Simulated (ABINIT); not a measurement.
# Phonon calculation of MnO2 (part 1 of 4)

The run: phonon calculation of MnO2 (P-3m1, 3 atoms in the cell). Method and program: Kohn-Sham DFT of a periodic cell, PBE, JTH PAW PBE v2.0, spin-polarised (ABINIT 10.8.3).

The structure derives from a Materials Project entry.

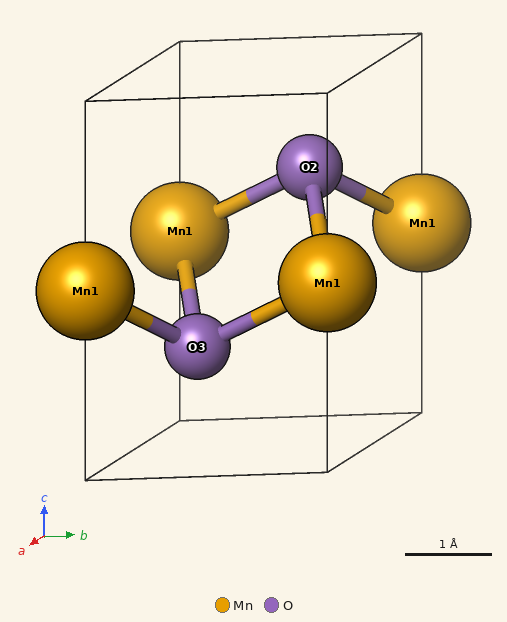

Fig. 1: The structure as given in the input (ball-and-stick view of the cell of the calculation, seen slightly off an axis; atoms are numbered from 1 in the order of the input). Near neighbours in the crystal (not all of them lie inside the picture): Mn has 6 O at 1.90 Å; O has 3 Mn at 1.90 Å.

## Input file
```
# Datasets
ndtset 2

# Pseudopotentials
pp_dirpath "./"
pseudos "Mn.GGA_PBE-JTH.xml, O.GGA_PBE-JTH.xml"

# Structure
acell 3*1.0 Angstrom
rprim
     2.8565781804     0.0000000000     0.0000000000
    -1.4282890902     2.4738692722     0.0000000000
     0.0000000000     0.0000000000     4.6013740589
ntypat 2
znucl 25 8
natom 3
typat 1 2 2
xred
            0.0            0.0            1/2
            1/3            2/3   0.7062925700
            2/3            1/3   0.2937074300

# Plane-wave basis
ecut 707.496042 eV
pawecutdg 48.0
pawxcdev 0

# k points
ngkpt 8 8 4
nshiftk 1
shiftk 0.0 0.0 0.5

# Exchange and correlation
ixc 11

# Bands and occupations
nband 23
occopt 3
tsmear 0.05 eV

# Spin
nsppol 2
spinat
     0.0000000000     0.0000000000     4.0000000000
     0.0000000000     0.0000000000     0.0000000000
     0.0000000000     0.0000000000     0.0000000000

# SCF cycle
nstep 80

# Output
prteig 0
prtebands 0
prtwf 0
prtden 0
prtpot 0

# Dataset 1: ground state
kptopt1 1
tolvrs1 1.0e-11
prtwf1 1
tolwfr1 1.0e-14
nbdbuf1 4
nline1 6

# Dataset 2: response at q = 0 to atomic displacements
rfphon2 1
rfatpol2 1 3
rfdir2 1 1 1
getwfk2 1
kptopt2 2
nqpt2 1
qpt2 0.0 0.0 0.0
tolvrs2 1.0e-8
```

## File mrgddb.in
```
merged_DDB
MnO2
2
runo_DS1_DDB
runo_DS2_DDB
```

## File anaddb.abi
```
ddb_filepath "merged_DDB"
output_file "anaddb.abo"
outdata_prefix "ana"
asr 1
chneut 0
dipdip 0
dieflag 0
enunit 0
eivec 1
nph1l 1
qph1l 0.0 0.0 0.0 1.0
```

Run on 4 threads of Intel Xeon @ 2.50GHz (Skylake/Cascade Lake), 189 GiB of memory available, shared host.

Launch command:
```bash
mpirun --bind-to none -np 4 abinit run.abi > log 2>&1
mrgddb < mrgddb.in > mrgddb.log 2>&1
anaddb anaddb.abi > anaddb.log 2>&1
```

## The program's output
```
.Version 10.8.3 of ABINIT
 DATASET    1 : space group P-3 m 1 (#164); Bravais hP (primitive hexag.)
================================================================================
 Values of the parameters that define the memory need for DATASET  1.
     intxc =       0    ionmov =       0      iscf =      17    lmnmax =      18
     lnmax =       6     mgfft =      40  mpssoang =       3    mqgrid =    3001
     natom =       3  nloc_mem =       2    nspden =       2   nspinor =       1
    nsppol =       2      nsym =      12    n1xccc =       1    ntypat =       2
    occopt =       3   xclevel =       2
       mpw =        1412          nfft =       29160          nkpt =          30
Pmy_natom=         1
 PAW method is used; the additional fine FFT grid is defined by:
   mgfftf=        60    nfftf =     77760
================================================================================
================================================================================

 DATASET    2 : space group P-3 m 1 (#164); Bravais hP (primitive hexag.)
================================================================================
 Values of the parameters that define the memory need for DATASET  2 (RF).
     intxc =       0      iscf =       7    lmnmax =      18     lnmax =       6
     mgfft =      40  mpssoang =       3    mqgrid =    3001     natom =       3
  nloc_mem =       2    nspden =       2   nspinor =       1    nsppol =       2
      nsym =      12    n1xccc =       1    ntypat =       2    occopt =       3
   xclevel =       2
      nfft =       29160          nkpt =         128
Pmy_natom=         1
================================================================================
================================================================================

--------------------------------------------------------------------------------
------------- Echo of variables that govern the present computation ------------
--------------------------------------------------------------------------------
 -outvars: echo values of preprocessed input variables --------
            acell      1.8897261259E+00  1.8897261259E+00  1.8897261259E+00 Bohr
              amu      5.49380500E+01  1.59994000E+01
             ecut      2.60000000E+01 Hartree
           getwfk1          0
           getwfk2          1
             iscf1         17
             iscf2          7
              ixc          11
           jdtset        1    2
                       outvar_i_n : Printing only first  50 k-points.
           kptopt1          1
           kptopt2          2
         kptrlatt        8    0    0      0    8    0      0    0    4
          kptrlen      3.47813471E+01
            natom           3
            nband1         23
            nband2         23
           nbdbuf1          4
           nbdbuf2          2
           ndtset           2
            ngfft          27      27      40
          ngfftdg          36      36      60
             nkpt1         30
             nkpt2        128
            nline1          6
            nline2          4
             nqpt1          0
             nqpt2          1
           nspden           2
           nsppol           2
            nstep          80
             nsym          12
           ntypat           2
                       prtocc : prtvol=0, do not print more k-points.
                       1.000000  1.000000  1.000000  1.000000  1.000000  1.000000
                       1.000000  1.000000  1.000000  1.000000  1.000000  1.000000
                       1.000000  1.000000  0.000000  0.000000  0.000000  0.000000
                       0.000000  0.000000  0.000000  0.000000  0.000000
                       1.000000  1.000000  1.000000  1.000000  1.000000  1.000000
                       1.000000  1.000000  1.000000  1.000000  1.000000  1.000000
                       1.000000  1.000000  0.000000  0.000000  0.000000  0.000000
                       0.000000  0.000000  0.000000  0.000000  0.000000
                       1.000000  1.000000  1.000000  1.000000  1.000000  1.000000
                       1.000000  1.000000  1.000000  1.000000  1.000000  1.000000
                       1.000000  1.000000  0.000000  0.000000  0.000000  0.000000
                       0.000000  0.000000  0.000000  0.000000  0.000000
                       1.000000  1.000000  1.000000  1.000000  1.000000  1.000000
                       1.000000  1.000000  1.000000  1.000000  1.000000  1.000000
                       1.000000  1.000000  0.000000  0.000000  0.000000  0.000000
                       0.000000  0.000000  0.000000  0.000000  0.000000
                       1.000000  1.000000  1.000000  1.000000  1.000000  1.000000
                       1.000000  1.000000  1.000000  1.000000  1.000000  1.000000
                       1.000000  1.000000  0.000000  0.000000  0.000000  0.000000
                       0.000000  0.000000  0.000000  0.000000  0.000000
                       1.000000  1.000000  1.000000  1.000000  1.000000  1.000000
                       1.000000  1.000000  1.000000  1.000000  1.000000  1.000000
                       1.000000  1.000000  0.000000  0.000000  0.000000  0.000000
                       0.000000  0.000000  0.000000  0.000000  0.000000
                       1.000000  1.000000  1.000000  1.000000  1.000000  1.000000
                       1.000000  1.000000  1.000000  1.000000  1.000000  1.000000
                       1.000000  1.000000  0.000000  0.000000  0.000000  0.000000
                       0.000000  0.000000  0.000000  0.000000  0.000000
                       1.000000  1.000000  1.000000  1.000000  1.000000  1.000000
                       1.000000  1.000000  1.000000  1.000000  1.000000  1.000000
                       1.000000  1.000000  0.000000  0.000000  0.000000  0.000000
                       0.000000  0.000000  0.000000  0.000000  0.000000
                       1.000000  1.000000  1.000000  1.000000  1.000000  1.000000
                       1.000000  1.000000  1.000000  1.000000  1.000000  1.000000
                       1.000000  1.000000  0.000000  0.000000  0.000000  0.000000
                       0.000000  0.000000  0.000000  0.000000  0.000000
                       1.000000  1.000000  1.000000  1.000000  1.000000  1.000000
                       1.000000  1.000000  1.000000  1.000000  1.000000  1.000000
                       1.000000  1.000000  0.000000  0.000000  0.000000  0.000000
                       0.000000  0.000000  0.000000  0.000000  0.000000
                       1.000000  1.000000  1.000000  1.000000  1.000000  1.000000
                       1.000000  1.000000  1.000000  1.000000  1.000000  1.000000
                       1.000000  1.000000  0.000000  0.000000  0.000000  0.000000
                       0.000000  0.000000  0.000000  0.000000  0.000000
                       1.000000  1.000000  1.000000  1.000000  1.000000  1.000000
                       1.000000  1.000000  1.000000  1.000000  1.000000  1.000000
                       1.000000  1.000000  0.000000  0.000000  0.000000  0.000000
                       0.000000  0.000000  0.000000  0.000000  0.000000
                       1.000000  1.000000  1.000000  1.000000  1.000000  1.000000
                       1.000000  1.000000  1.000000  1.000000  1.000000  1.000000
                       1.000000  1.000000  0.000000  0.000000  0.000000  0.000000
                       0.000000  0.000000  0.000000  0.000000  0.000000
                       1.000000  1.000000  1.000000  1.000000  1.000000  1.000000
                       1.000000  1.000000  1.000000  1.000000  1.000000  1.000000
                       1.000000  1.000000  0.000000  0.000000  0.000000  0.000000
                       0.000000  0.000000  0.000000  0.000000  0.000000
                       1.000000  1.000000  1.000000  1.000000  1.000000  1.000000
                       1.000000  1.000000  1.000000  1.000000  1.000000  1.000000
                       1.000000  1.000000  0.000000  0.000000  0.000000  0.000000
                       0.000000  0.000000  0.000000  0.000000  0.000000
                       1.000000  1.000000  1.000000  1.000000  1.000000  1.000000
                       1.000000  1.000000  1.000000  1.000000  1.000000  1.000000
                       1.000000  1.000000  0.000000  0.000000  0.000000  0.000000
                       0.000000  0.000000  0.000000  0.000000  0.000000
                       1.000000  1.000000  1.000000  1.000000  1.000000  1.000000
                       1.000000  1.000000  1.000000  1.000000  1.000000  1.000000
                       1.000000  1.000000  0.000000  0.000000  0.000000  0.000000
                       0.000000  0.000000  0.000000  0.000000  0.000000
                       1.000000  1.000000  1.000000  1.000000  1.000000  1.000000
                       1.000000  1.000000  1.000000  1.000000  1.000000  1.000000
                       1.000000  1.000000  0.000000  0.000000  0.000000  0.000000
                       0.000000  0.000000  0.000000  0.000000  0.000000
                       1.000000  1.000000  1.000000  1.000000  1.000000  1.000000
                       1.000000  1.000000  1.000000  1.000000  1.000000  1.000000
                       1.000000  1.000000  0.000000  0.000000  0.000000  0.000000
                       0.000000  0.000000  0.000000  0.000000  0.000000
                       1.000000  1.000000  1.000000  1.000000  1.000000  1.000000
                       1.000000  1.000000  1.000000  1.000000  1.000000  1.000000
                       1.000000  1.000000  0.000000  0.000000  0.000000  0.000000
                       0.000000  0.000000  0.000000  0.000000  0.000000
                       1.000000  1.000000  1.000000  1.000000  1.000000  1.000000
                       1.000000  1.000000  1.000000  1.000000  1.000000  1.000000
                       1.000000  1.000000  0.000000  0.000000  0.000000  0.000000
                       0.000000  0.000000  0.000000  0.000000  0.000000
                       1.000000  1.000000  1.000000  1.000000  1.000000  1.000000
                       1.000000  1.000000  1.000000  1.000000  1.000000  1.000000
                       1.000000  1.000000  0.000000  0.000000  0.000000  0.000000
                       0.000000  0.000000  0.000000  0.000000  0.000000
                       1.000000  1.000000  1.000000  1.000000  1.000000  1.000000
                       1.000000  1.000000  1.000000  1.000000  1.000000  1.000000
                       1.000000  1.000000  0.000000  0.000000  0.000000  0.000000
                       0.000000  0.000000  0.000000  0.000000  0.000000
                       1.000000  1.000000  1.000000  1.000000  1.000000  1.000000
                       1.000000  1.000000  1.000000  1.000000  1.000000  1.000000
                       1.000000  1.000000  0.000000  0.000000  0.000000  0.000000
                       0.000000  0.000000  0.000000  0.000000  0.000000
                       1.000000  1.000000  1.000000  1.000000  1.000000  1.000000
                       1.000000  1.000000  1.000000  1.000000  1.000000  1.000000
                       1.000000  1.000000  0.000000  0.000000  0.000000  0.000000
                       0.000000  0.000000  0.000000  0.000000  0.000000
                       1.000000  1.000000  1.000000  1.000000  1.000000  1.000000
                       1.000000  1.000000  1.000000  1.000000  1.000000  1.000000
                       1.000000  1.000000  0.000000  0.000000  0.000000  0.000000
                       0.000000  0.000000  0.000000  0.000000  0.000000
                       1.000000  1.000000  1.000000  1.000000  1.000000  1.000000
                       1.000000  1.000000  1.000000  1.000000  1.000000  1.000000
                       1.000000  1.000000  0.000000  0.000000  0.000000  0.000000
                       0.000000  0.000000  0.000000  0.000000  0.000000
                       1.000000  1.000000  1.000000  1.000000  1.000000  1.000000
                       1.000000  1.000000  1.000000  1.000000  1.000000  1.000000
                       1.000000  1.000000  0.000000  0.000000  0.000000  0.000000
                       0.000000  0.000000  0.000000  0.000000  0.000000
                       1.000000  1.000000  1.000000  1.000000  1.000000  1.000000
                       1.000000  1.000000  1.000000  1.000000  1.000000  1.000000
                       1.000000  1.000000  0.000000  0.000000  0.000000  0.000000
                       0.000000  0.000000  0.000000  0.000000  0.000000
                       1.000000  1.000000  1.000000  1.000000  1.000000  1.000000
                       1.000000  1.000000  1.000000  1.000000  1.000000  1.000000
                       1.000000  1.000000  0.000000  0.000000  0.000000  0.000000
                       0.000000  0.000000  0.000000  0.000000  0.000000
                       1.000000  1.000000  1.000000  1.000000  1.000000  1.000000
                       1.000000  1.000000  1.000000  1.000000  1.000000  1.000000
                       1.000000  1.000000  0.000000  0.000000  0.000000  0.000000
                       0.000000  0.000000  0.000000  0.000000  0.000000
                       1.000000  1.000000  1.000000  1.000000  1.000000  1.000000
                       1.000000  1.000000  1.000000  1.000000  1.000000  1.000000
                       1.000000  1.000000  0.000000  0.000000  0.000000  0.000000
                       0.000000  0.000000  0.000000  0.000000  0.000000
                       1.000000  1.000000  1.000000  1.000000  1.000000  1.000000
                       1.000000  1.000000  1.000000  1.000000  1.000000  1.000000
                       1.000000  1.000000  0.000000  0.000000  0.000000  0.000000
                       0.000000  0.000000  0.000000  0.000000  0.000000
                       1.000000  1.000000  1.000000  1.000000  1.000000  1.000000
                       1.000000  1.000000  1.000000  1.000000  1.000000  1.000000
                       1.000000  1.000000  0.000000  0.000000  0.000000  0.000000
                       0.000000  0.000000  0.000000  0.000000  0.000000
                       1.000000  1.000000  1.000000  1.000000  1.000000  1.000000
                       1.000000  1.000000  1.000000  1.000000  1.000000  1.000000
                       1.000000  1.000000  0.000000  0.000000  0.000000  0.000000
                       0.000000  0.000000  0.000000  0.000000  0.000000
                       1.000000  1.000000  1.000000  1.000000  1.000000  1.000000
                       1.000000  1.000000  1.000000  1.000000  1.000000  1.000000
                       1.000000  1.000000  0.000000  0.000000  0.000000  0.000000
                       0.000000  0.000000  0.000000  0.000000  0.000000
                       1.000000  1.000000  1.000000  1.000000  1.000000  1.000000
                       1.000000  1.000000  1.000000  1.000000  1.000000  1.000000
                       1.000000  1.000000  0.000000  0.000000  0.000000  0.000000
                       0.000000  0.000000  0.000000  0.000000  0.000000
                       1.000000  1.000000  1.000000  1.000000  1.000000  1.000000
                       1.000000  1.000000  1.000000  1.000000  1.000000  1.000000
                       1.000000  1.000000  0.000000  0.000000  0.000000  0.000000
                       0.000000  0.000000  0.000000  0.000000  0.000000
                       1.000000  1.000000  1.000000  1.000000  1.000000  1.000000
                       1.000000  1.000000  1.000000  1.000000  1.000000  1.000000
                       1.000000  1.000000  0.000000  0.000000  0.000000  0.000000
                       0.000000  0.000000  0.000000  0.000000  0.000000
                       1.000000  1.000000  1.000000  1.000000  1.000000  1.000000
                       1.000000  1.000000  1.000000  1.000000  1.000000  1.000000
                       1.000000  1.000000  0.000000  0.000000  0.000000  0.000000
                       0.000000  0.000000  0.000000  0.000000  0.000000
                       1.000000  1.000000  1.000000  1.000000  1.000000  1.000000
                       1.000000  1.000000  1.000000  1.000000  1.000000  1.000000
                       1.000000  1.000000  0.000000  0.000000  0.000000  0.000000
                       0.000000  0.000000  0.000000  0.000000  0.000000
                       1.000000  1.000000  1.000000  1.000000  1.000000  1.000000
                       1.000000  1.000000  1.000000  1.000000  1.000000  1.000000
                       1.000000  1.000000  0.000000  0.000000  0.000000  0.000000
                       0.000000  0.000000  0.000000  0.000000  0.000000
                       1.000000  1.000000  1.000000  1.000000  1.000000  1.000000
                       1.000000  1.000000  1.000000  1.000000  1.000000  1.000000
                       1.000000  1.000000  0.000000  0.000000  0.000000  0.000000
                       0.000000  0.000000  0.000000  0.000000  0.000000
                       1.000000  1.000000  1.000000  1.000000  1.000000  1.000000
                       1.000000  1.000000  1.000000  1.000000  1.000000  1.000000
                       1.000000  1.000000  0.000000  0.000000  0.000000  0.000000
                       0.000000  0.000000  0.000000  0.000000  0.000000
                       1.000000  1.000000  1.000000  1.000000  1.000000  1.000000
                       1.000000  1.000000  1.000000  1.000000  1.000000  1.000000
                       1.000000  1.000000  0.000000  0.000000  0.000000  0.000000
                       0.000000  0.000000  0.000000  0.000000  0.000000
                       1.000000  1.000000  1.000000  1.000000  1.000000  1.000000
                       1.000000  1.000000  1.000000  1.000000  1.000000  1.000000
                       1.000000  1.000000  0.000000  0.000000  0.000000  0.000000
```

The PBE phonon run behind this needed 14 min (wall time) on 4 MPI ranks of Intel Xeon at 2.5 GHz (Skylake/Cascade Lake). The machine was shared with other jobs.
